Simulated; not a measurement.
# Zone-centre vibrations of ZnS

Wurtzite-2H (ZnS) in the hexagonal space group P6₃mc, a = 3.845 Å and c = 6.305 Å. The modes were computed with PBE by linear response (a plane-wave cutoff of 1143 eV and 9 × 9 × 4 k-points), at the computed lattice constants. Each line is drawn with a width of 8 cm⁻¹, chosen for the plot; the lines are those of transverse modes, and the longitudinal ones of polar modes lie higher.

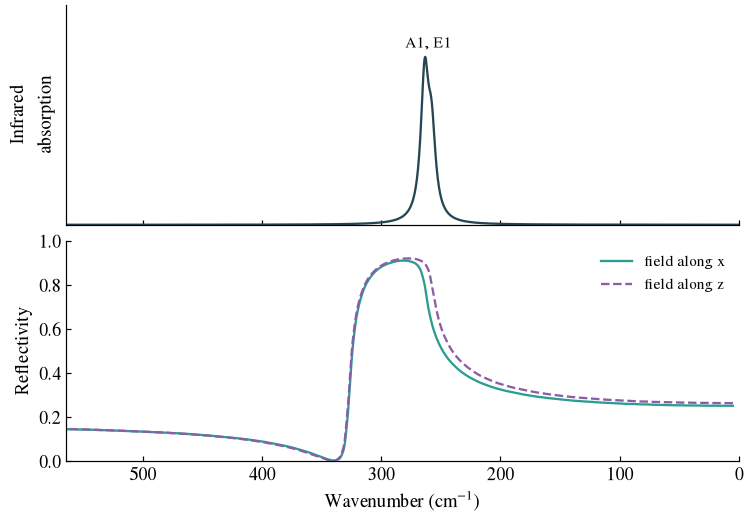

The primitive cell has four atoms, so there are 9 optical modes at the zone centre; they fall on six frequencies. In the infrared spectrum the E1 mode at 263.4 cm⁻¹ is the strongest. With the field along x more than 80 % of the light is reflected from about 265 to 315 cm⁻¹: the reststrahlen band. The reflectivity treats each mode as an oscillator whose damping is assumed to be 2 % of its frequency.

| frequency (cm⁻¹) | modes | infrared (strongest = 100) |
| --- | --- | --- |
| 70.2 | 2 | 0 |
| 187.9 | 1 | 0 |
| 257.6 | 1 | 55 |
| 263.4 | 2 | 100 |
| 268.5 | 2 | 0 |
| 321.3 | 1 | 0 |

Cost of the run (DFPT phonons, PBE, ZnS, 4 atoms, k-mesh 9×9×4, cutoff 1142.9 eV): 8.2 min of wall time on 4 threads of Intel Xeon at 2.50GHz (Skylake/Cascade Lake), shared host.
